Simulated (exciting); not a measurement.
# F K-edge absorption of BaF2 (Frankdicksonite), all-electron BSE, part 2 of 3

Aim: the F K absorption edge of BaF2 (Frankdicksonite) with the electron–hole interaction treated explicitly, and what each term of the kernel does.

exciting sodium; X-ray absorption, core-level Bethe-Salpeter equation, exchange and statically screened direct term, Tamm-Dancoff, all-electron LAPW+lo LDA.

So far. Step 3 (A richer basis for the empty states): Against the first ground state the total energy moves by -15 meV an atom and the gap by -0.01 eV.

### 4. Screening, kernels and BSE for F atom 2

The absorber has 4 Ba at 2.68 Å (tetrahedral, site symmetry -43m).

Input file input.xml:

```
<input>
  <title>BaF2</title>
  <structure speciespath="." autormt="false" epslat="1.0e-5">
    <crystal>
      <basevect>0.0000000000 5.8582454716 5.8582454716</basevect>
      <basevect>5.8582454716 0.0000000000 5.8582454716</basevect>
      <basevect>5.8582454716 5.8582454716 0.0000000000</basevect>
    </crystal>
    <species speciesfile="Ba.xml" rmt="2.464">
      <atom coord="0.0000000000 0.0000000000 0.0000000000"/>
    </species>
    <species speciesfile="F.xml" rmt="2.300">
      <atom coord="0.7500000000 0.7500000000 0.7500000000"/>
      <atom coord="0.2500000000 0.2500000000 0.2500000000"/>
    </species>
  </structure>
  <groundstate do="skip" xctype="LDA_PW" ngridk="4 4 4" rgkmax="7" gmaxvr="14" nempty="8" swidth="0.001" maxscl="100" epsengy="1e-5"/>
  <xs xstype="BSE" ngridk="4 4 4" ngridq="4 4 4" vkloff="0.097 0.273 0.493" rgkmax="7" nempty="38" gqmax="3" lmaxapwwf="5" lmaxemat="2" broad="0.01654" tevout="true">
    <energywindow intv="23.545 25.162" points="439"/>
    <screening screentype="full" nempty="58"/>
    <BSE xas="true" xasspecies="2" xasatom="1" xasedge="K" bsetype="singlet" nstlxas="1 34"/>
    <qpointset>
      <qpoint>0 0 0</qpoint>
    </qpointset>
    <plan>
      <doonly task="xsgeneigvec"/>
      <doonly task="writepmatxs"/>
      <doonly task="scrgeneigvec"/>
      <doonly task="scrwritepmat"/>
      <doonly task="screen"/>
      <doonly task="scrcoulint"/>
      <doonly task="exccoulint"/>
    </plan>
  </xs>
</input>
```

Input file input.xml for the last start (plan only):

```
  <plan>
    <doonly task="bse"/>
  </plan>
```

The run is started by

```
> OMP_NUM_THREADS=1 mpirun -n 2 exciting
> OMP_NUM_THREADS=2 exciting
```

Numbers of over 12 decimals in the logs are rounded to 6 here.

What it wrote:

```text
| EXCITING SODIUM started for task xsgeneigvec ( 301)                          =
One-shot GS runs for BSE calculations
One-shot GS runs for k+qmt/2 grids
Info(xsgeneigvec): Generating eigenvectors for Q-point      1
Info(xsgeneigvec): Generation of eigenvectors finished
| EXCITING SODIUM started for task writepmatxs ( 320)                          =
Info(writepmatxs): Momentum matrix elements finished
| EXCITING SODIUM started for task scrgeneigvec ( 401)                         =
One-shot GS runs for BSE calculations
One-shot GS runs for k+qmt/2 grids
Info(xsgeneigvec): Generating eigenvectors for Q-point      1
Using screening GS parameters.
Info(xsgeneigvec): Generation of eigenvectors finished
| EXCITING SODIUM started for task scrwritepmat ( 420)                         =
Info(writepmatxs): Momentum matrix elements finished
Info(scrwritepmat): Momentum matrix elements for screening finished
| EXCITING SODIUM started for task screen ( 430)                               =
Info(screenlauncher): Calculating screening for unshifted q-grid.
Info(screenlauncher): Number of q points:       8
Info(screenlauncher): lowest (partially)  unoccupied state:     18
Info(screenlauncher): highest (partially) occupied state  :     17
Info(screenlauncher): number of occupied states considered:   17
Info(screenlauncher): number of unoccupied states considered:   59
Info(screenlauncher): Starting loop over q-points
Info(screenlauncher): Screening for unshifted q-grid finished
Info(screenlauncher): Screening finished
| EXCITING SODIUM started for task scrcoulint ( 440)                           =
Info(scrcoulintlauncher): Setting up screened Coulomb interaction matrix W.
Info(scrcoulintlauncher): Using momentum transfer vectors from list :   1 to  1
Info(scrcoulintlauncher): Calculating screened Coulomb interaction matrix W
Info(scrcoulintlauncher): Momentum transfer list index: iqmt=  1
Info(scrcoulintlauncher): Momentum transfer: vqmtl=   0.000   0.000   0.000
Info(scrcoulintlauncher): Calculating RR block of W
Info(scrcoulint): Inspecting occupations...
Info(setranges_modxs): Number of non-reduced k-points:       64
Info(setranges_modxs): Number of states considered:       56
Info(setranges_modxs): Number of (partially) occupied states:        2
Info(setranges_modxs): Highest (partially) occupied states:       17
Info(setranges_modxs): Number of (partially) unoccupied states:       39
Info(setranges_modxs): Lowest (partially) unoccupied states:       18
Info(scrcoulint): Selecting transitions...
Info(select_transitions): Inspecting transitions in the  band interval:
  lowest occupied state:   1
  highest occupied state:   2
  lowest unoccupied state:  18
  highest unoccupied state:  51
  Opening gap with a scissor of:      0.000/H      0.000/eV
Info(select_transitions): Number of participating transitions:    4352
Info(scrcoulint): Size of file SCCLI will be about     0.143318 GB
Info(scrcoulint): Using q-grid
Info(scrcoulint): Number of reduced q-points:      8
Info(scrcoulint): Number of non-reduced q-points:     64
Info(scrcoulint): Calculating W(G1,G2,qr) fourier coefficients
Info(scrcoulint): Calculating W matrix elements
Info(scrcoulintlauncher): Screened coulomb interaction finished for iqmt=   1
| EXCITING SODIUM started for task exccoulint ( 441)                           =
Info(exccoulintlauncher): Setting up exchange interaction matrix V.
Info(exccoulintlauncher): Using momentum transfer vectors from list :   1 to  1
Info(exccoulintlauncher):Calculating exchange interaction matrix V
Info(exccoulintlauncher): Momentum transfer list index: iqmt=  1
Info(exccoulintlauncher): Momentum transfer: vqmtl=   0.000   0.000   0.000
Info(exccoulintlauncher): Calculating RR block of V
Info(exccoulint): Inspecting occupations...
Info(setranges_modxs): Number of non-reduced k-points:       64
Info(setranges_modxs): Number of states considered:       56
Info(setranges_modxs): Number of (partially) occupied states:        2
Info(setranges_modxs): Highest (partially) occupied states:       17
Info(setranges_modxs): Number of (partially) unoccupied states:       39
Info(setranges_modxs): Lowest (partially) unoccupied states:       18
Info(exccoulint): Selecting transitions...
Info(select_transitions): Inspecting transitions in the  band interval:
  lowest occupied state:   1
  highest occupied state:   2
  lowest unoccupied state:  18
  highest unoccupied state:  51
  Opening gap with a scissor of:      0.000/H      0.000/eV
Info(select_transitions): Number of participating transitions:    4352
Info(exccoulint): Size of file EXCLI will be about     0.143318 GB
Info(exccoulint): Generating plane wave matrix elements for momentum transfer iqmt=   1
  Timing (in seconds)	   :     906.491
Info(exccoulint): Generating V matrix elements
Info(exccoulint): Zeroing Coulomb potential at G+qmt index:  1
Info(exccoulintlauncher): Exchange interaction finished for iqmt=   1
| EXCITING SODIUM started for task bse ( 445)                                  =
Info(bselauncher): Init time:    1.634798
Info(bselauncher): Setting up and diagonalizing BSE Hamiltonian.
Info(bselauncher): Using momentum transfer vectors from list :   1 to  1
Info(bselauncher): Distributing qmt-points over   1 processes.
Info(bselauncher): BSE type: singlet
Info(bselauncher): Momentum transfer list index: iqmt=  1
Info(bselauncher): Momentum transfer: vqmtl=   0.000   0.000   0.000
Info(bse): Inspecting occupations...
Info(setranges_modxs): Number of non-reduced k-points:       64
Info(setranges_modxs): Number of states considered:       56
Info(setranges_modxs): Number of (partially) occupied states:        2
Info(setranges_modxs): Highest (partially) occupied states:       17
Info(setranges_modxs): Number of (partially) unoccupied states:       39
Info(setranges_modxs): Lowest (partially) unoccupied states:       18
Info(select_transitions): Inspecting transitions in the  band interval:
  lowest occupied state:   1
  highest occupied state:   2
  lowest unoccupied state:  18
  highest unoccupied state:  51
  Opening gap with a scissor of:      0.000/H      0.000/eV
Info(select_transitions): Number of participating transitions:    4352
Info(bse): Selecting transitions...
Info(bse):bsegap (eV):   652.973620
Info(bse): Assembling BSE matrix
  RR/RA blocks of global BSE-Hamiltonian:
  Size of the Hamiltonian:    4352
  Number of k-points:      64
  Distributing matrix to   1 processes
  Local matrix shape   4352 x  4352
Info(bse): max local RAM needed for BSE matrices ~     0.282227 GB
Info(setup_bse_block): Setting up RR part of hamiltonian
Info(setup_bse_block): Singlet spin state
Info(bse): Diagonalizing RR Hamiltonian (TDA)
Info(bse): Invoking Lapack routine ZHEEVR
      4352 eigen solutions found in the interval:
         i1=       1 i2=    4352
Info(bse): Writing excition energies and oscillator strengths to text file.
Info(makespectrum_dist): Making spectrum using formula for coupling with time reversed AR basis.
Info(makespectrum_dist): Using formalism for vanishing momentum transfer.
Info(writederived): Writing quantities derived from the macroscopic dielectric function.
Info(bselauncher): Spectrum finished for iqmt=  1
Info(bselauncher): All done for BSE type singlet
```

It took 35 min on 2 MPI ranks of Arm Neoverse N1, shared host.

Wall time by task: xsgeneigvec 9.6 s, writepmatxs 17 s, scrgeneigvec 7.6 s, scrwritepmat 5.1 s, screen 3.4 min, scrcoulint 14 min, exccoulint 15 min, bse 1.8 min.

The F K spectrum of F atom 2 (energy from the Kohn–Sham onset, core level to the lowest empty state found on the meshes used, 652.70 eV; the ground-state mesh sets it, and the shifted mesh has its lowest transition 0.28 eV above it; Im ε scaled to the maximum of the singlet run; cut below the end of the band set):

```
E (eV)  Im ε
  -5.0  0.02
  -4.0  0.04
  -3.0  0.08
  -2.0  0.31
  -1.0  0.72
   0.0  0.31
   1.0  0.65
   2.0  0.62
   3.0  0.40
   4.0  0.23
   5.0  0.18
   6.0  0.18
   7.0  0.17
   8.0  0.15
   9.0  0.16
  10.0  0.14
  11.0  0.17
  12.0  0.18
  13.0  0.19
  14.0  0.18
  15.0  0.15
  16.0  0.10
  17.0  0.09
  18.0  0.11
  19.0  0.18
  20.0  0.25
  21.0  0.25
  22.0  0.19
  23.0  0.18
```

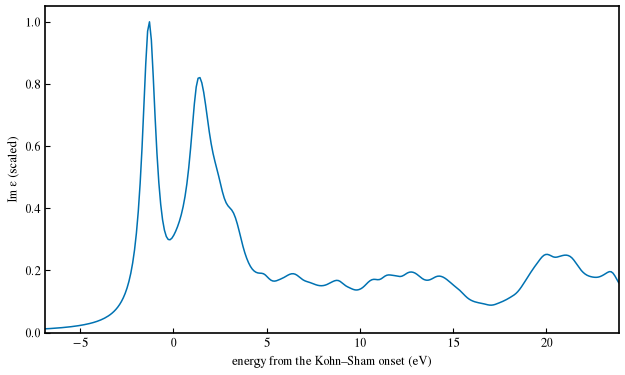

The F K edge of F atom 2.

Maxima (height): -1.3 eV (1.00), 1.4 eV (0.82), 6.4 eV (0.19), 12.8 eV (0.19), 14.3 eV (0.18), 20.1 eV (0.25) and 23.4 eV (0.20); 1 lower ones aren't listed.

The Hamiltonian has 4352 rows. The lowest groups of eigenvalues and the brightest ones, on the scale above (the program counts from the shifted mesh's onset, 0.28 eV higher). Core spinors bring spin-forbidden partners, so dark means forbidden by spin or by symmetry, and the shifted mesh splits states that symmetry would keep together:

```
energy (eV)  states within 10 meV  relative strength
     -1.325                     4              0.057
     -1.312                     1               dark
     -1.302                     3               1.00
     -0.484                     2             2.4e-4
     -0.239                     2             0.0037
     -0.202                     4             0.0014
      1.207                     2               0.15
      1.244                     2               0.15
      1.288                     2              0.088
      1.601                     3              0.057
      1.613                     1              0.067
```

### 5. Independent particles

input.xml, as its differences from that of step 4:

```diff
@@ -20,3 +20,3 @@
     <screening screentype="full" nempty="58"/>
-    <BSE xas="true" xasspecies="2" xasatom="1" xasedge="K" bsetype="singlet" nstlxas="1 34"/>
+    <BSE xas="true" xasspecies="2" xasatom="1" xasedge="K" bsetype="IP" nstlxas="1 34"/>
     <qpointset>
@@ -25,9 +25,3 @@
     <plan>
-      <doonly task="xsgeneigvec"/>
-      <doonly task="writepmatxs"/>
-      <doonly task="scrgeneigvec"/>
-      <doonly task="scrwritepmat"/>
-      <doonly task="screen"/>
-      <doonly task="scrcoulint"/>
-      <doonly task="exccoulint"/>
+      <doonly task="bse"/>
     </plan>
```

The run is started by

```
> OMP_NUM_THREADS=2 exciting
```

What it wrote:

```text
| EXCITING SODIUM started for task bse ( 445)                                  =
Info(bselauncher): Init time:    1.567563
Info(bselauncher): Setting up and diagonalizing BSE Hamiltonian.
Info(bselauncher): Using momentum transfer vectors from list :   1 to  1
Info(bselauncher): Distributing qmt-points over   1 processes.
Info(bselauncher): BSE type: IP
Info(bselauncher): Momentum transfer list index: iqmt=  1
Info(bselauncher): Momentum transfer: vqmtl=   0.000   0.000   0.000
Info(bse): Inspecting occupations...
Info(setranges_modxs): Number of non-reduced k-points:       64
[...]
highest unoccupied state:  51
  Opening gap with a scissor of:      0.000/H      0.000/eV
Info(select_transitions): Number of participating transitions:    4352
Info(bse): Selecting transitions...
Info(bse):bsegap (eV):   652.973620
Info(bse): IP requested, nothing much to do
Info(bse): Writing excition energies and oscillator strengths to text file.
Info(makespectrum_dist): Making spectrum using formula for coupling with time reversed AR basis.
Info(makespectrum_dist): Using formalism for vanishing momentum transfer.
Info(writederived): Writing quantities derived from the macroscopic dielectric function.
Info(bselauncher): Spectrum finished for iqmt=  1
Info(bselauncher): All done for BSE type IP
```

Elapsed: 3 s, on 2 threads.

Maxima (height): 1.1 eV (0.28), 3.7 eV (0.33), 5.2 eV (0.71), 15.9 eV (0.27) and 23.5 eV (0.33); 2 lower ones aren't listed. The spectrum differs from the singlet run by 78 % r.m.s. Moving the earlier curve by +3.9 eV leaves 44 %. The highest maximum lies at 5.2 eV (0.71), against -1.3 eV (1.00).

### 6. Exchange alone

input.xml, as its differences from that of step 5:

```diff
@@ -20,3 +20,3 @@
     <screening screentype="full" nempty="58"/>
-    <BSE xas="true" xasspecies="2" xasatom="1" xasedge="K" bsetype="IP" nstlxas="1 34"/>
+    <BSE xas="true" xasspecies="2" xasatom="1" xasedge="K" bsetype="RPA" nstlxas="1 34"/>
     <qpointset>
```

The run is started by

```
> OMP_NUM_THREADS=2 exciting
```

What it wrote:

```text
| EXCITING SODIUM started for task bse ( 445)                                  =
Info(bselauncher): Init time:    1.565885
Info(bselauncher): Setting up and diagonalizing BSE Hamiltonian.
Info(bselauncher): Using momentum transfer vectors from list :   1 to  1
Info(bselauncher): Distributing qmt-points over   1 processes.
Info(bselauncher): BSE type: RPA
Info(bselauncher): Momentum transfer list index: iqmt=  1
Info(bselauncher): Momentum transfer: vqmtl=   0.000   0.000   0.000
Info(bse): Inspecting occupations...
Info(setranges_modxs): Number of non-reduced k-points:       64
[...]
Info(setup_bse_block): Setting up RR part of hamiltonian
Info(setup_bse_block): Using RPA approximation
Info(bse): Diagonalizing RR Hamiltonian (TDA)
Info(bse): Invoking Lapack routine ZHEEVR
      4352 eigen solutions found in the interval:
         i1=       1 i2=    4352
Info(bse): Writing excition energies and oscillator strengths to text file.
Info(makespectrum_dist): Making spectrum using formula for coupling with time reversed AR basis.
Info(makespectrum_dist): Using formalism for vanishing momentum transfer.
Info(writederived): Writing quantities derived from the macroscopic dielectric function.
Info(bselauncher): Spectrum finished for iqmt=  1
Info(bselauncher): All done for BSE type RPA
```

Elapsed: 1.8 min, on 2 threads.

Maxima (height): 1.2 eV (0.27), 3.7 eV (0.32), 5.2 eV (0.70), 16.0 eV (0.27) and 23.5 eV (0.34); 2 lower ones aren't listed. Against the independent-particle run the r.m.s. difference is 1 %.

### 7. Direct term alone

input.xml, as its differences from that of step 6:

```diff
@@ -20,3 +20,3 @@
     <screening screentype="full" nempty="58"/>
-    <BSE xas="true" xasspecies="2" xasatom="1" xasedge="K" bsetype="RPA" nstlxas="1 34"/>
+    <BSE xas="true" xasspecies="2" xasatom="1" xasedge="K" bsetype="triplet" nstlxas="1 34"/>
     <qpointset>
```

The run is started by

```
> OMP_NUM_THREADS=2 exciting
```

What it wrote:

```text
| EXCITING SODIUM started for task bse ( 445)                                  =
Info(bselauncher): Init time:    1.586006
Info(bselauncher): Setting up and diagonalizing BSE Hamiltonian.
Info(bselauncher): Using momentum transfer vectors from list :   1 to  1
Info(bselauncher): Distributing qmt-points over   1 processes.
Info(bselauncher): BSE type: triplet
Info(bselauncher): Momentum transfer list index: iqmt=  1
Info(bselauncher): Momentum transfer: vqmtl=   0.000   0.000   0.000
Info(bse): Inspecting occupations...
[...]
Info(setup_bse_block): Setting up RR part of hamiltonian
Info(setup_bse_block): Triplet spin state
Info(bse): Diagonalizing RR Hamiltonian (TDA)
Info(bse): Invoking Lapack routine ZHEEVR
      4352 eigen solutions found in the interval:
         i1=       1 i2=    4352
Info(bse): Writing excition energies and oscillator strengths to text file.
Info(makespectrum_dist): Making spectrum using formula for coupling with time reversed AR basis.
Info(makespectrum_dist): Using formalism for vanishing momentum transfer.
Info(writederived): Writing quantities derived from the macroscopic dielectric function.
Info(bselauncher): Spectrum finished for iqmt=  1
Info(bselauncher): All done for BSE type triplet
```

Elapsed: 1.8 min, on 2 threads.

Maxima (height): -1.3 eV (1.02), 1.3 eV (0.83), 12.8 eV (0.19), 20.0 eV (0.25) and 23.4 eV (0.19); 3 lower ones aren't listed. The spectrum differs from the singlet run by 2 % r.m.s.

### 8. Broadening

Changed against the first singlet run: half width (eV) from 0.45 to 1.35.

input.xml, as its differences from that of step 7:

```diff
@@ -17,6 +17,6 @@
   <groundstate do="skip" xctype="LDA_PW" ngridk="4 4 4" rgkmax="7" gmaxvr="14" nempty="8" swidth="0.001" maxscl="100" epsengy="1e-5"/>
-  <xs xstype="BSE" ngridk="4 4 4" ngridq="4 4 4" vkloff="0.097 0.273 0.493" rgkmax="7" nempty="38" gqmax="3" lmaxapwwf="5" lmaxemat="2" broad="0.01654" tevout="true">
+  <xs xstype="BSE" ngridk="4 4 4" ngridq="4 4 4" vkloff="0.097 0.273 0.493" rgkmax="7" nempty="38" gqmax="3" lmaxapwwf="5" lmaxemat="2" broad="0.04961" tevout="true">
     <energywindow intv="23.545 25.162" points="439"/>
     <screening screentype="full" nempty="58"/>
-    <BSE xas="true" xasspecies="2" xasatom="1" xasedge="K" bsetype="triplet" nstlxas="1 34"/>
+    <BSE xas="true" xasspecies="2" xasatom="1" xasedge="K" bsetype="singlet" nstlxas="1 34"/>
     <qpointset>
```

The run is started by

```
> OMP_NUM_THREADS=2 exciting
```

What it wrote:

```text
| EXCITING SODIUM started for task bse ( 445)                                  =
Info(bselauncher): Init time:    1.577130
Info(bselauncher): Setting up and diagonalizing BSE Hamiltonian.
Info(bselauncher): Using momentum transfer vectors from list :   1 to  1
Info(bselauncher): Distributing qmt-points over   1 processes.
Info(bselauncher): BSE type: singlet
Info(bselauncher): Momentum transfer list index: iqmt=  1
Info(bselauncher): Momentum transfer: vqmtl=   0.000   0.000   0.000
Info(bse): Inspecting occupations...
[...]
Info(setup_bse_block): Setting up RR part of hamiltonian
Info(setup_bse_block): Singlet spin state
Info(bse): Diagonalizing RR Hamiltonian (TDA)
Info(bse): Invoking Lapack routine ZHEEVR
      4352 eigen solutions found in the interval:
         i1=       1 i2=    4352
Info(bse): Writing excition energies and oscillator strengths to text file.
Info(makespectrum_dist): Making spectrum using formula for coupling with time reversed AR basis.
Info(makespectrum_dist): Using formalism for vanishing momentum transfer.
Info(writederived): Writing quantities derived from the macroscopic dielectric function.
Info(bselauncher): Spectrum finished for iqmt=  1
Info(bselauncher): All done for BSE type singlet
```

It took 1.9 min on 2 threads.

The spectrum differs from the singlet run by 33 % r.m.s. The highest maximum lies at 1.4 eV (0.49), against -1.3 eV (1.00). Only the width of each line changes; the area stays. A table step wider than the lines misses their tops.

```
E (eV)  first run  this run
 -11.0       0.00      0.01
 -10.0       0.01      0.02
  -9.0       0.01      0.02
  -8.0       0.01      0.03
  -7.0       0.01      0.03
  -6.0       0.02      0.04
  -5.0       0.02      0.06
  -4.0       0.04      0.10
  -3.0       0.08      0.17
  -2.0       0.31      0.33
  -1.0       0.72      0.43
   0.0       0.31      0.40
   1.0       0.65      0.47
   2.0       0.62      0.47
   3.0       0.40      0.37
   4.0       0.23      0.28
   5.0       0.18      0.22
   6.0       0.18      0.19
   7.0       0.17      0.18
   8.0       0.15      0.17
   9.0       0.16      0.16
  10.0       0.14      0.16
  11.0       0.17      0.17
  12.0       0.18      0.17
  13.0       0.19      0.17
  14.0       0.18      0.16
  15.0       0.15      0.15
  16.0       0.10      0.13
  17.0       0.09      0.12
  18.0       0.11      0.13
  19.0       0.18      0.17
  20.0       0.25      0.20
  21.0       0.25      0.20
  22.0       0.19      0.18
  23.0       0.18      0.16
```

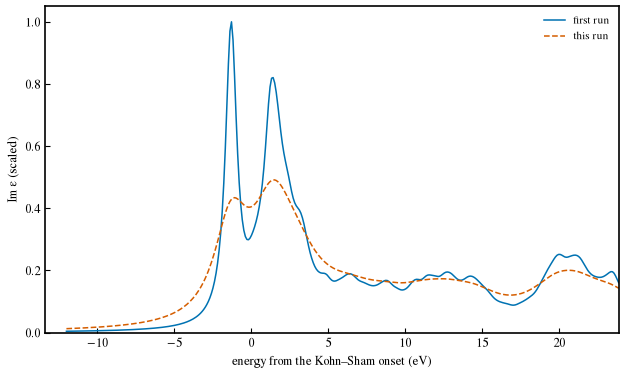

This run beside the first singlet run.

(Continued in part 3 of 3.)

[Banner, clock and machine lines of the logs are left out without a mark of their own.]

[Logs are printed without paths, hosts, clocks, repeated set-up lines and the standing remarks that a program may print on its own settings, such as how far it seeks lower states.]

[Hosts, paths, dates, database ids (printed as entryN), source tags and the programs' standing remarks are cut or masked in the printed files.]
